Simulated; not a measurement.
# Charge state +1 of V_C-H in C (Fd-3m), part 2 of 2

Wanted: the geometry of V_C-H at charge +1 in C (Fd-3m), and the states that it brings. We take a cell of 128 host atoms with 1 C taken out and 1 H put in.

Plane-wave PAW DFT, PBEsol; relaxation and single points of a defect supercell at fixed charge in a uniform background.

So far. Step 2 (Geometry, PBEsol): Neighbours of the added atoms: H128: C54 1.06, C78 1.98, C84 1.98 Å.

## 3. Single point on the relaxed structure

Level of this step: plane-wave PAW DFT, PBEsol; single point of a charged defect supercell on the structure relaxed with PBEsol; PAW set soft_1.

Defect states can disperse in a cell of this size, so the energy is taken again at a 2×2×2 shifted mesh, on the relaxed structure. This run also reports how far each state near the gap is spread.

The sampling is now a 2×2×2 shifted mesh.

The input, qp1.point/input.yaml:

```yaml
crystal:
  checkpoint: "../qp1.relax.run"
  host: checkpoint
total_charge: 1
basis:
  ecutwfc: 420
  xc_grid: 2
hamiltonian:
  xc: pbesol
  pseudopotentials: { kind: paw, paw: { folder: soft_1 }, xc_functional: pbe }
kpoints:
  mp_grid: { grid: [2, 2, 2], shift: [0.5, 0.5, 0.5] }
scf:
  occupations: { method: fermi_dirac, width: 0.01 }
  max_iter: 80
output:
  forces: true
  eigenvalues: true
  charged_corrections:
    epsilon: 5.87
    static_epsilon: 5.87
    defect_position: [0.5, 0.5, 0.5]
  eigenstates: { localisation: true }
  populations: true
checkpoint:
  read: "../qp1.relax.run"
  write: "../qp1.point.run"
  compress: false
  write_wavefunctions: false
  write_every: 100000
```

Run with:

```
$ dft run input.yaml --threads 4 --pin off --max-ram 15073MiB --backend cpu --events-out ev --progress --plain --runs-dir out
```

Numbers of over 12 decimals in the logs are rounded to 6 here.

Output:

```text
[...]
crystal.checkpoint: the structure is that of <dir>, a `relax` run, at its step 7: its result, under pbesol at a charge of 1 e; 128 atoms read, 0 with a starting moment; crystal.structure_sha256 for this input is
[...]
Crystal: 128 atoms, lattice volume = 718.100 Å³
Basis set: ecut = 420 eV, 14163 PW (Γ), exchange–correlation on 144×144×144 points (8 copies of the dense FFT grid, shifted against one another)
Bands: 382, of which v1, the nominal top of the filled ones, is band 254 counted from 1 (253 counted from 0)
Symmetry: 1 space group operations
[...]
k-points: 4 of 8 (time reversal used)
[...]
Stability of the state it starts from, as read at its close in the unpolarized treatment: not read negative (Ritz values of 1 − χ₀K, real part plus size of imaginary part, from 1.2 to 1.9, by its mixing steps under no symmetry)
[...]
iter 1 solved again at ethr=6.98e-6 eV; its pass at ethr=3.10e-3 eV (dr2=3.55e-2 eV) is discarded
[...]
SCF iter   6: F=-31351.131744 eV  HF=-31351.131744 eV  |F-HF|=2.55e-9  |Δ(HF+E_count)|=  9.24e-10  Δρ=6.89e-7  dr2=4.20e-9  ethr=1.41e-11  ⟨swp⟩=1.8  Hψ=4124  notcnv=0
SCF 1 converged in 6 iterations: F = -31351.131744 eV  dr2 = 4.20e-9
[...]
SCF converged after 6 iterations
Free energy (F): -31351.131744 eV
[...]
Internal energy: -31351.131744 eV  (E = F + TS)
E sigma→0 (E₀):  -31351.131744 eV
Fermi energy:    13.766625 eV
[...]
--- Forces (eV/Å), atoms counted from 1 ---
  atom   1  C      0.02064483     0.04153293     0.04234103
  atom   2  C     -0.01881246    -0.03591382    -0.03587734
  [... 51 atoms left out ...]
  atom  54  C      0.28613271    -0.07291473    -0.07370242
  [... 22 atoms left out ...]
  atom  77  C     -0.04203488    -0.02639324     0.05202885
  atom  78  C     -0.05176322    -0.10830695     0.14343654
  atom  79  C     -0.07083432     0.09388014    -0.05121985
  [... 3 atoms left out ...]
  atom  83  C     -0.04446929     0.05095143    -0.02487095
  atom  84  C     -0.04932783     0.14841743    -0.10964449
  atom  85  C     -0.05077463    -0.07565222    -0.07473190
  atom  86  C      0.00459387     0.02981200     0.01906567
  [... 5 atoms left out ...]
  atom  92  C      0.00294554     0.01734621     0.02823394
  [... 35 atoms left out ...]
  atom 128  H     -0.07886473     0.18462244     0.18698742
  max |Σ_I F_I| component: 3.38e-5 eV/Å
--- Charged-cell corrections in eV (Makov–Payne, q = +1.000 e, ε = 5.870) ---
[...]
E_corr1          = +0.395605  (monopole, q²α_M/2εL)
[...]
--- Band table (eV) ---
[...]
[... further k-points left out ...]
--- Löwdin populations: 128 sites ---
  site symbol       q [e]
     0      C      3.9822
     1      C      3.9807
  [... 51 atoms left out ...]
    53      C      4.1752
  [... 22 atoms left out ...]
    76      C      3.9772
    77      C      3.9666
    78      C      3.9767
  [... 3 atoms left out ...]
    82      C      3.9772
    83      C      3.9664
    84      C      3.9759
    85      C      3.9764
  [... 5 atoms left out ...]
    91      C      3.9764
  [... 35 atoms left out ...]
   127      H      0.8168
  spilling = 0.003350 (of n_electrons = 508.000000)
```

Run time: 97 s. Hardware: 4 threads of Arm Neoverse V2, shared host; peak memory 4.9 GiB.

Reading the cycles: dr2 is the Hartree energy of the density residual (eV), the measure of convergence; HF is the Harris–Foulkes estimate of the energy, which meets the free energy F at convergence.

Under PBEsol at a 2×2×2 shifted mesh the largest force component on this structure is 0.29 eV/Å, so it isn't at rest in these settings.

From eigenstates.tsv, first k-point; energies on the run's zero. The participation number counts the atoms that a state is spread over, of 128; bands count from 0.

```
spin  band  energy (eV)  occupation  participation  largest share on  share
both   248       12.005        2.00          112.3               C65   0.02
both   249       12.077        2.00          110.9                C4   0.02
both   250       12.502        2.00          101.9               C85   0.03
both   251       12.778        2.00           72.4               C78   0.05
both   252       12.961        2.00          102.3               C84   0.03
both   253       13.441        2.00           34.7               C85   0.10
both   254       14.331        0.00            8.3               C85   0.31
both   255       14.552        0.00            8.4               C78   0.23
both   256       17.968        0.00          115.9              C127   0.01
both   257       17.973        0.00          120.4              C126   0.01
both   258       17.985        0.00          122.2              C119   0.01
```

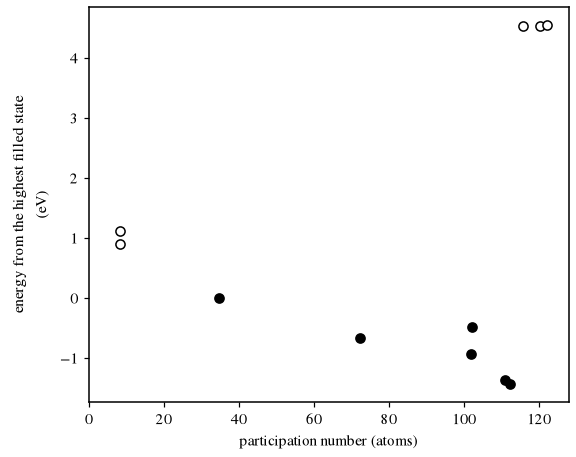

States next to the filling edge at the first k-point: energy against spread. Filled marks are occupied, open marks empty.

Under PBEsol at the first k-point of a 2×2×2 shifted mesh, the highest filled state is spread over 35 of 128 atoms, and the lowest empty one, 0.89 eV above it, is spread over 8 of 128 atoms.

Valence electrons by atom (Löwdin), nearest atoms first, with the excess over far atoms of the same element, which can also hold differences between inequivalent host sites (the log counts sites from 0):

```
atom  distance from the centre (Å)  electrons  excess
H128                          0.61      0.817       -
 C54                          1.67      4.175   0.194
 C85                          1.69      3.976  -0.005
 C78                          1.70      3.967  -0.014
 C84                          1.70      3.966  -0.014
 C86                          2.48      3.976  -0.004
 C79                          2.48      3.977  -0.004
 C92                          2.48      3.976  -0.004
```

From the caveats of place-levels on the PBEsol run of this state at a 2×2×2 shifted mesh, each cut to its opening words:

- charge +1: it parts from the run at its places by a charge that spreads by about 1.7 Å along one vector (1.4 Å or more is wide), by its potential at epsilon 5.87, taken [...]

## 4. What came out

| Property | Result |
| --- | --- |
| charge | +1 |
| total moment | none, the run has no spin polarisation |
| energy gained in the first finished relaxation of this state as set up | 9.07 eV, from the start as set up |
| largest displacement from the places given at the start | 0.17 Å |
| atoms nearest to the centre | H 0.61, C 1.67, C 1.69, C 1.70, C 1.70, C 2.48, C 2.48, C 2.48, C 2.48, C 2.49, C 2.49, C 2.51, C 2.52, C 2.52 Å |
| highest filled state at the first k-point | spread over 35 of 128 atoms |
| lowest empty state at the first k-point | 0.89 eV above it, spread over 8 of 128 atoms |

What this shows: At charge +1 the cell relaxes by 9.07 eV from its start (a figure that depends in part on that start) in its first finished relaxation; after the last one (PBEsol) atoms stand up to 0.17 Å from the places given at the start; at the first k-point the highest filled state is spread over 35 of 128 atoms and the lowest empty one lies 0.89 eV above it. place-levels (PBEsol) holds charge +1 at 0 μB (lowest) and 2 μB (0.57 eV over the lowest), and puts (+1/0) at 0.53 eV above the valence top, with a gap of 4.02 eV. The energy fell by 9.066 eV from the randomly displaced start; against the sites as typed, H128 ends farthest off, by 0.17 Å, once the mean shift is taken out. Against a neutral run at the same places, place-levels reads the difference in charge as wide (1.71 Å where it is widest against the cell, wide from 1.42 Å); the carrier so read can be that of either run. Limits: PBEsol makes the gap too small and tends to spread out bound carriers; force components of up to 0.29 eV/Å remain in a run at the final settings.

[Logs are printed without paths, hosts, clocks, repeated set-up lines and the standing remarks that a program may print on its own settings, such as how far it seeks lower states.]

[Hosts, paths, dates, database ids (printed as entryN), source tags and the programs' standing remarks are cut or masked in the printed files.]

[A defect's name tells the site on which it was built; relaxed atoms can leave that site.]

[For some hosts the program warned that the k-mesh of the response run may be too coarse for force constants and the static dielectric constant; such warnings are not shown here.]
